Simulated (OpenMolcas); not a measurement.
## Multiconfigurational calculation, with input and output: Mn⁴⁺

System: Mn⁴⁺, among 6 point charges of −2 e at 2.32 Å, octahedron (Oh), whose field is part of the energies.
Method: state-averaged CASSCF, active space 3 electrons in the shell 3d, basis ANO-RCC-VTZP, DKH2 scalar Hamiltonian, spin-orbit coupling by RASSI with atomic mean-field integrals (OpenMolcas).

## Input
```
&GATEWAY
Coord
1

Mn 0.0 0.0 0.0
Basis=ANO-RCC-VTZP
Group=XYZ
NoMove
AngMom=0.0 0.0 0.0
AMFI
XField
3 Angstrom 0
2.320000 0.000000 0.000000 -2.000000
0.000000 2.320000 0.000000 -2.000000
0.000000 0.000000 2.320000 -2.000000
&SEWARD
&RASSCF
FileOrb=start.orb
Symmetry=1
Spin=4
nActEl=3 0 0
Inactive=3 6
Ras2=5 0
CIRoot=10 10 1
SDav=10
CIMx=300
Iter=120 100
PrWF=0.3
OrbListing=Nothing
MaxOrb=0
>>> COPY $Project.JobIph JOB001
&RASSCF
FileOrb=start.orb
Symmetry=1
Spin=2
nActEl=3 0 0
Inactive=3 6
Ras2=5 0
CIRoot=40 40 1
SDav=40
CIMx=300
Iter=120 100
PrWF=0.3
OrbListing=Nothing
MaxOrb=0
>>> COPY $Project.JobIph JOB002
&RASSI
NrOfJobIphs=2 10 40
1 2 3 4 5 6 7 8 9 10
1 2 3 4 5 6 7 8 9 10 11 12 13 14 15 16 17 18 19 20 21 22 23 24 25 26 27
28 29 30 31 32 33 34 35 36 37 38 39 40
IphNames
JOB001
JOB002
EJob
SpinOrbit
DIPRint=1.0
SOCoupling=1000.0
Subsets=2
Property=9
'ANGMOM' 1 'ANGMOM' 2 'ANGMOM' 3 'MLTPL  1' 1 'MLTPL  1' 2 'MLTPL  1' 3
'AMFI' 1 'AMFI' 2 'AMFI' 3
SOProperty=3
'ANGMOM' 1 'ANGMOM' 2 'ANGMOM' 3
```

The file start.orb holds starting orbitals from an earlier step. A driver script formed the levels outside the program, from RASSI's spin-orbit matrix and the active-space energies, averaged over the components of each term or state.

Launched with:
```bash
OMP_NUM_THREADS=1 MOLCAS_MEM=1689 MOLCAS_PROJECT=a pymolcas a.inp > a.log  # once for each step of the input, in one work folder
```

## Output (extracts)
```
--- SEWARD ---
Basis set label: MN.ANO-RCC...6S5P3D2F1G.

      Electronic valence basis set:
      ------------------
      Associated Effective Charge  25.000000 au
      Associated Actual Charge     25.000000 au
      Nuclear Model: Point charge

      Shell  nPrim  nBasis  Cartesian Spherical Contaminant
         s      21       6        X
         p      15       5        X
         d      10       3                 X
         f       6       2                 X
         g       4       1                 X
                  Relativistic Douglas-Kroll-Hess integrals:
                    - DKH order of Hamiltonian: 2
                    - DKH order of Properties : 0
                  Atomic mean-field integrals
--- RASSCF ---
Wave function specifications:
      -----------------------------

      Number of closed shell electrons          18
      Number of electrons in active shells       3
      Max number of holes in RAS1 space          0
      Max nr of electrons in RAS3 space          0
      Number of inactive orbitals                9
      Number of active orbitals                  5
      Number of secondary orbitals              45
      Spin quantum number                      1.5
      State symmetry                             1
Orbital specifications:
      -----------------------

      Symmetry species                           1   2
                                                ag  au
      Frozen orbitals                            0   0
      Inactive orbitals                          3   6
      Active orbitals                            5   0
      RAS1 orbitals                              0   0
      RAS2 orbitals                              5   0
      RAS3 orbitals                              0   0
      Secondary orbitals                        22  23
      Deleted orbitals                           0   0
      Number of basis functions                 30  29
      Number of CSFs                            10
      Number of root(s) required                10
      Iter CI   SX   CI       RASSCF       Energy    max ROT     max BLB   max BLB  Level Ln srch  Step   QN
          iter iter root      energy       change     param      element    value   shift minimum  type update
 Nr of preliminary CI iterations:   1
      Total energies have been shifted. Add                -1000.00 au
        1   1    9    0  -164.06225279    0.00E+00  -2.29E-01*   5  11 2 -5.89E-01*  0.00   0.00    SX    NO
        2   1   10    0  -164.45670409   -3.94E-01* -2.91E-02    4  10 2  2.25E-01*  0.00   0.00    SX    NO
        3   1    9    0  -164.47739455   -2.07E-02*  2.12E-02    5  11 2 -6.80E-02*  0.00   0.00    SX    NO
        4   1    9    0  -164.48069386   -3.30E-03*  1.06E-02    4  10 2  3.32E-02*  0.00   0.00    SX    NO
        5   1    8    0  -164.48130579   -6.12E-04* -3.81E-03    4  10 2 -1.42E-02*  0.00   0.69    QN   YES
        6   1    6    0  -164.48147005   -1.64E-04*  1.91E-04    6  12 2 -2.85E-04*  0.00   1.02    QN   YES
        7   1    6    0  -164.48147020   -1.45E-07*  5.03E-05    7  20 1  5.34E-05   0.00   0.80    QN   YES
        8   1    4    0  -164.48147021   -1.35E-08* -3.04E-06    3  11 1 -7.32E-06   0.00   0.98    QN   YES
        9   1    3    0  -164.48147021   -5.05E-11  -5.47E-07    8  21 1 -7.04E-07   0.00   0.93    QN   YES
      Convergence after  9 iterations
       10   1    3    0  -164.48147021    4.55E-13  -5.47E-07    6  14 1  1.05E-07   0.00   0.93    QN   YES
      Natural orbitals and occupation numbers for root  1
      sym 1:   1.000000   1.000000  -0.000000   1.000000   0.000000
      Natural orbitals and occupation numbers for root  2
      sym 1:   0.898308   0.101692   0.898308   1.000000   0.101692
      Natural orbitals and occupation numbers for root  3
      sym 1:   0.318792   1.000000   0.318792   0.681208   0.681208
::    RASSCF root number  1 Total energy:  -1164.51554099
::    RASSCF root number  2 Total energy:  -1164.50991365
::    RASSCF root number  3 Total energy:  -1164.50991365
::    RASSCF root number  4 Total energy:  -1164.50991365
::    RASSCF root number  5 Total energy:  -1164.50544807
::    RASSCF root number  6 Total energy:  -1164.50544807
::    RASSCF root number  7 Total energy:  -1164.50544807
::    RASSCF root number  8 Total energy:  -1164.41769199
::    RASSCF root number  9 Total energy:  -1164.41769199
::    RASSCF root number 10 Total energy:  -1164.41769199
--- RASSCF ---
Wave function specifications:
      -----------------------------

      Number of closed shell electrons          18
      Number of electrons in active shells       3
      Max number of holes in RAS1 space          0
      Max nr of electrons in RAS3 space          0
      Number of inactive orbitals                9
      Number of active orbitals                  5
      Number of secondary orbitals              45
      Spin quantum number                      0.5
      State symmetry                             1
Orbital specifications:
      -----------------------

      Symmetry species                           1   2
                                                ag  au
      Frozen orbitals                            0   0
      Inactive orbitals                          3   6
      Active orbitals                            5   0
      RAS1 orbitals                              0   0
      RAS2 orbitals                              5   0
      RAS3 orbitals                              0   0
      Secondary orbitals                        22  23
      Deleted orbitals                           0   0
      Number of basis functions                 30  29
      Number of CSFs                            40
      Number of root(s) required                40
      Iter CI   SX   CI       RASSCF       Energy    max ROT     max BLB   max BLB  Level Ln srch  Step   QN
          iter iter root      energy       change     param      element    value   shift minimum  type update
 Nr of preliminary CI iterations:   1
      Total energies have been shifted. Add                -1000.00 au
        1   1    6    0  -164.34841060    0.00E+00   1.35E-02    5  13 1 -1.21E-02*  0.00   0.00    SX    NO
        2   1    8    0  -164.34913199   -7.21E-04* -4.28E-03    6  10 2 -1.27E-02*  0.00   0.00    SX    NO
        3   1    8    0  -164.34921079   -7.88E-05*  2.20E-03    6  10 2  4.43E-03*  0.00   0.00    SX    NO
        4   1    7    0  -164.34922631   -1.55E-05* -9.79E-04    6  10 2 -2.27E-03*  0.00   0.00    SX    NO
        5   1    7    0  -164.34922964   -3.33E-06*  3.11E-04    6  10 2  1.03E-03*  0.00   0.68    QN   YES
        6   1    4    0  -164.34923055   -9.14E-07*  1.36E-06    3  11 1  3.37E-06   0.00   1.00    QN   YES
        7   1    3    0  -164.34923055   -1.46E-11  -2.42E-07    3  11 1  3.52E-07   0.00   0.98    QN   YES
      Convergence after  7 iterations
        8   1    3    0  -164.34923055    6.82E-13  -2.42E-07    2  10 2  5.60E-08   0.00   0.98    QN   YES
      Natural orbitals and occupation numbers for root  1
      sym 1:   0.786558   0.378713   0.836906   0.294439   0.703384
      Natural orbitals and occupation numbers for root  2
      sym 1:   0.764674   0.378713   0.714326   0.294439   0.847848
      Natural orbitals and occupation numbers for root  3
      sym 1:   0.727331   0.523579   0.726093   0.317541   0.705456
::    RASSCF root number  1 Total energy:  -1164.41776556
::    RASSCF root number  2 Total energy:  -1164.41776556
::    RASSCF root number  3 Total energy:  -1164.41743112
::    RASSCF root number  4 Total energy:  -1164.41743112
::    RASSCF root number  5 Total energy:  -1164.41743112
::    RASSCF root number  6 Total energy:  -1164.41734747
::    RASSCF root number  7 Total energy:  -1164.41496368
::    RASSCF root number  8 Total energy:  -1164.41496368
::    RASSCF root number  9 Total energy:  -1164.41496368
::    RASSCF root number 10 Total energy:  -1164.38952814
::    RASSCF root number 11 Total energy:  -1164.38952814
::    RASSCF root number 12 Total energy:  -1164.38952814
::    RASSCF root number 13 Total energy:  -1164.38758974
::    RASSCF root number 14 Total energy:  -1164.38758974
::    RASSCF root number 15 Total energy:  -1164.38758974
::    RASSCF root number 16 Total energy:  -1164.38484150
::    RASSCF root number 17 Total energy:  -1164.38484150
::    RASSCF root number 18 Total energy:  -1164.38433733
::    RASSCF root number 19 Total energy:  -1164.38433733
::    RASSCF root number 20 Total energy:  -1164.38433733
::    RASSCF root number 21 Total energy:  -1164.38352932
::    RASSCF root number 22 Total energy:  -1164.38352932
::    RASSCF root number 23 Total energy:  -1164.38352932
::    RASSCF root number 24 Total energy:  -1164.37464796
::    RASSCF root number 25 Total energy:  -1164.37464796
::    RASSCF root number 26 Total energy:  -1164.37464796
::    RASSCF root number 27 Total energy:  -1164.37313013
::    RASSCF root number 28 Total energy:  -1164.37313013
::    RASSCF root number 29 Total energy:  -1164.29744484
::    RASSCF root number 30 Total energy:  -1164.29636658
--- RASSI ---
SPIN-FREE ENERGIES:
  (Shifted by EMIN (a.u.) =      -1164.5155409893)

 SF State       Relative EMIN(au)   Rel lowest level(eV)    D:o, cm**(-1)      L_eff

     1             0.0000000000        0.0000000000              0.0000         3.0
     2             0.0056273425        0.1531277909           1235.0589         3.0
     3             0.0056273425        0.1531277909           1235.0589         3.0
     4             0.0056273425        0.1531277909           1235.0589         3.0
     5             0.0100929192        0.2746423218           2215.1397         3.0
     6             0.0100929192        0.2746423218           2215.1397         3.0
     7             0.0100929192        0.2746423218           2215.1397         3.0
    11             0.0977754257        2.6606048734          21459.2255         4.0
    12             0.0977754257        2.6606048734          21459.2255         4.0
    10             0.0978489953        2.6626068060          21475.3722         1.0
     8             0.0978489953        2.6626068060          21475.3722         1.0
     9             0.0978489953        2.6626068060          21475.3722         1.0
    13             0.0981098679        2.6697055101          21532.6271         4.0
    14             0.0981098679        2.6697055101          21532.6271         4.0
    15             0.0981098679        2.6697055101          21532.6271         4.0
    16             0.0981935157        2.6719816835          21550.9857         4.0
    17             0.1005773068        2.7368479430          22074.1673         4.0
    18             0.1005773068        2.7368479430          22074.1673         4.0
    19             0.1005773068        2.7368479430          22074.1673         4.0
    20             0.1260128520        3.4289843867          27656.6242         3.9
    21             0.1260128520        3.4289843867          27656.6242         3.9
    22             0.1260128520        3.4289843867          27656.6242         3.9
    23             0.1279512468        3.4817307979          28082.0527         4.9
    24             0.1279512468        3.4817307979          28082.0527         4.9
    25             0.1279512468        3.4817307979          28082.0527         4.9
    26             0.1306994924        3.5565143687          28685.2229         4.8
    27             0.1306994924        3.5565143687          28685.2229         4.8
    28             0.1312036563        3.5702333691          28795.8741         4.6
    29             0.1312036563        3.5702333691          28795.8741         4.6
    30             0.1312036563        3.5702333691          28795.8741         4.6
    31             0.1320116704        3.5922205526          28973.2127         3.7
    32             0.1320116704        3.5922205526          28973.2127         3.7
    33             0.1320116704        3.5922205526          28973.2127         3.7
    34             0.1408930284        3.8338946147          30922.4455         2.3
    35             0.1408930284        3.8338946147          30922.4455         2.3
    36             0.1408930284        3.8338946147          30922.4455         2.3
    37             0.1424108562        3.8751968148          31255.5702         2.4
    38             0.1424108562        3.8751968148          31255.5702         2.4
    39             0.2180961448        5.9346984342          47866.5710         3.0
    40             0.2191744142        5.9640396397          48103.2238         3.0
Eigenvalues of complex Hamiltonian:
   -----------------------------------
  (Shifted by EMIN (a.u.) =      -1164.5155409893)

 SO State       Relative EMIN(au)   Rel lowest level(eV)    D:o, cm**(-1)     J-value

     1            -0.0011391134        0.0000000000              0.0000         2.1
     2            -0.0011391134        0.0000000000              0.0000         2.1
     3            -0.0011391134        0.0000000000              0.0000         2.1
     4            -0.0011391134        0.0000000000              0.0000         2.1
     5             0.0043848813        0.1503155548           1212.3767         2.1
     6             0.0043848813        0.1503155548           1212.3767         1.9
     7             0.0043848813        0.1503155548           1212.3767         2.1
     8             0.0043848813        0.1503155548           1212.3767         1.9
     9             0.0044835890        0.1530015268           1234.0405         2.3
    10             0.0044835890        0.1530015268           1234.0405         2.3
    11             0.0056725383        0.1853544866           1494.9848         2.7
    12             0.0056725383        0.1853544866           1494.9848         2.8
    13             0.0056725383        0.1853544866           1494.9848         2.9
    14             0.0056725383        0.1853544866           1494.9848         3.1
    15             0.0058956248        0.1914249773           1543.9466         2.8
    16             0.0058956248        0.1914249773           1543.9466         2.8
    17             0.0088794744        0.2726196635           2198.8259         2.5
    18             0.0088794744        0.2726196635           2198.8259         2.5
    19             0.0100902456        0.3055664243           2464.5594         3.4
    20             0.0100902456        0.3055664243           2464.5594         2.9
    21             0.0100902456        0.3055664243           2464.5594         3.4
    22             0.0100902456        0.3055664243           2464.5594         2.9
    23             0.0116938956        0.3492039654           2816.5199         3.6
    24             0.0116938956        0.3492039654           2816.5199         3.5
    25             0.0116938956        0.3492039654           2816.5199         3.2
    26             0.0116938956        0.3492039654           2816.5199         3.3
    27             0.0125985067        0.3738196869           3015.0591         3.5
    28             0.0125985067        0.3738196869           3015.0591         3.5
    29             0.0960198533        2.6438301706          21323.9284         0.6
    30             0.0960198533        2.6438301706          21323.9284         0.6
    31             0.0965283524        2.6576671369          21435.5311         2.7
    32             0.0965283524        2.6576671369          21435.5311         2.7
    33             0.0965283524        2.6576671369          21435.5311         2.9
    34             0.0965283524        2.6576671369          21435.5311         2.8
    35             0.0967112658        2.6626444617          21475.6759         2.7
    36             0.0967112658        2.6626444617          21475.6759         2.7
    37             0.0967338628        2.6632593594          21480.6354         1.5
    38             0.0967338628        2.6632593594          21480.6354         1.3
    39             0.0967338628        2.6632593594          21480.6354         1.3
    40             0.0967338628        2.6632593594          21480.6354         1.5
    41             0.0987340607        2.7176875165          21919.6281         2.5
Weights of the five most important spin-orbit-free states for each spin-orbit state.

 SO State  Total energy (au)           Spin-free states, spin, and weights
 -------------------------------------------------------------------------------------------------------
    1        -0.001139       1 1.5  0.8419    4 1.5  0.0777    3 1.5  0.0521    2 1.5  0.0212    7 1.5  0.0025
    2        -0.001139       1 1.5  0.8419    2 1.5  0.0647    3 1.5  0.0512    4 1.5  0.0351    6 1.5  0.0024
    3        -0.001139       1 1.5  0.8419    2 1.5  0.0696    4 1.5  0.0607    3 1.5  0.0206    6 1.5  0.0024
    4        -0.001139       1 1.5  0.8419    3 1.5  0.0774    2 1.5  0.0458    4 1.5  0.0278    7 1.5  0.0023
    5         0.004385       4 1.5  0.3248    3 1.5  0.2455    6 1.5  0.1339    5 1.5  0.1238    2 1.5  0.1200
    6         0.004385       2 1.5  0.3391    3 1.5  0.2143    7 1.5  0.1667    4 1.5  0.1369    5 1.5  0.0576
    7         0.004385       4 1.5  0.3099    3 1.5  0.2292    2 1.5  0.1512    5 1.5  0.1318    6 1.5  0.1245
    8         0.004385       2 1.5  0.3100    3 1.5  0.2315    7 1.5  0.1656    4 1.5  0.1487    6 1.5  0.0567
    9         0.004484       2 1.5  0.3108    3 1.5  0.3108    4 1.5  0.3108    5 1.5  0.0224    7 1.5  0.0224
   10         0.004484       3 1.5  0.3108    2 1.5  0.3108    4 1.5  0.3108    7 1.5  0.0224    5 1.5  0.0224
   11         0.005673       4 1.5  0.3517    3 1.5  0.2727    2 1.5  0.1676    1 1.5  0.1123    6 1.5  0.0389
   12         0.005673       2 1.5  0.3825    3 1.5  0.2388    4 1.5  0.1706    1 1.5  0.1123    7 1.5  0.0566
```

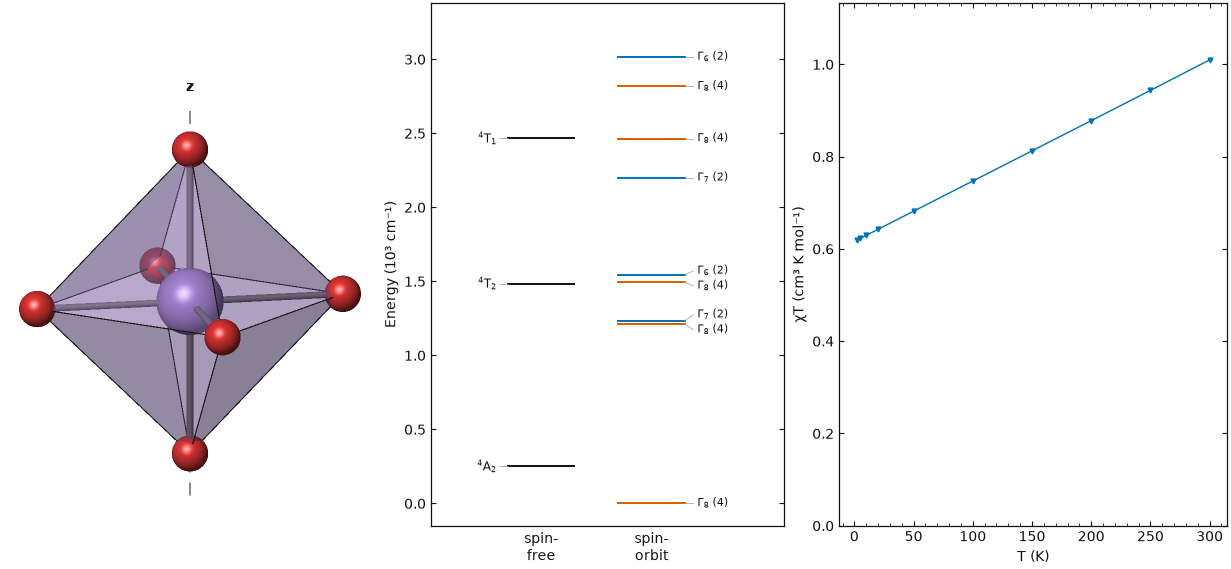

Fig. 1: Mn⁴⁺ (3d³) among 6 point charges of −2 e at 2.32 Å, arranged as: octahedron (Oh), with its levels and susceptibility. Labels give the representation in O, Td, D4 or D3 as the site allows (double group for half-integer spin) where it could be assigned and, in brackets, the degeneracy; spin-free states, where drawn, share the zero of the spin-orbit levels. Powder susceptibility by Van Vleck's formula. The ground level is Γ₈, 4-fold degenerate, 100 % from states of spin multiplicity 4. The next level lies at 1,210 cm⁻¹ (Γ₈). The lowest spin-free state is ⁴A₂, from the free-ion F term; of the same spin there follow at 1,240 cm⁻¹ (⁴T₂) and 2,220 cm⁻¹ (⁴T₁) above it. A ligand-field fit to the spin-free states gives |10Dq| = 1,260 cm⁻¹, B = 1,330 and C = 5,000 cm⁻¹ (rms misfit 30 cm⁻¹). χT is 0.619 cm³ K mol⁻¹ at 2 K and 1.01 at 300 K, an effective moment of 2.84 μB.

## Summary

```tsv
quantity	value
outcome	converged
energy of the lowest spin-free term	−1164.51554 hartree
energy of the lowest spin-orbit level	−1164.51668 hartree
largest spread among components of a term	0.0 cm⁻¹
hardware	1 thread of Arm Neoverse V2, 112 GiB of memory available, shared host
wall time	9.1 s
```

## Remarks

Without dynamic correlation the splittings between terms come out too large, often by 20 to 50 %. Caveats: point charges lack covalency, field too small at true ligand charges.
